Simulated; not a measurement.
# Bands of CsBr along high-symmetry lines

CsBr in the cubic space group Pm3̄m, with a = 4.286 Å. The plot shows bands taken from a PBE calculation by the program (a plane-wave cutoff of 420 eV and 5 × 5 × 5 k-points). Dots are the computed points. Zero is the top of the valence band.

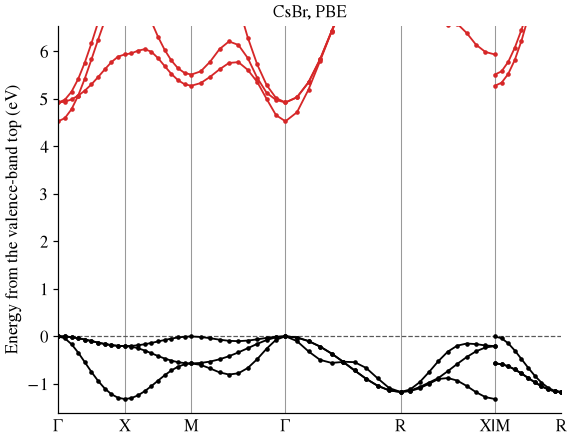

Both band edges lie at Γ on this path. The gap is 4.53 eV and direct on this path, to within 0.01 eV. Another maximum, at M, lies only 4 meV lower. The uppermost set of filled bands, three in number, spans 1.3 eV on these lines. PBE as a rule gives too small a gap, so the measured one is probably larger. Spin–orbit coupling isn't included.

| point | highest filled (eV) | lowest empty (eV) | difference (eV) |
| --- | --- | --- | --- |
| Γ | 0.00 | 4.53 | 4.53 |
| X | −0.21 | 5.94 | 6.14 |
| M | 0.00 | 5.28 | 5.28 |
| R | −1.17 | 8.34 | 9.51 |

Some of these levels lie outside the frame of the plot.

The run (SCF and bands, PBE, CsBr, 2 atoms, k-mesh 5×5×5, cutoff 420 eV) took 0.9 s on 4 threads of Intel Xeon Platinum 8488C (Sapphire Rapids), shared host.
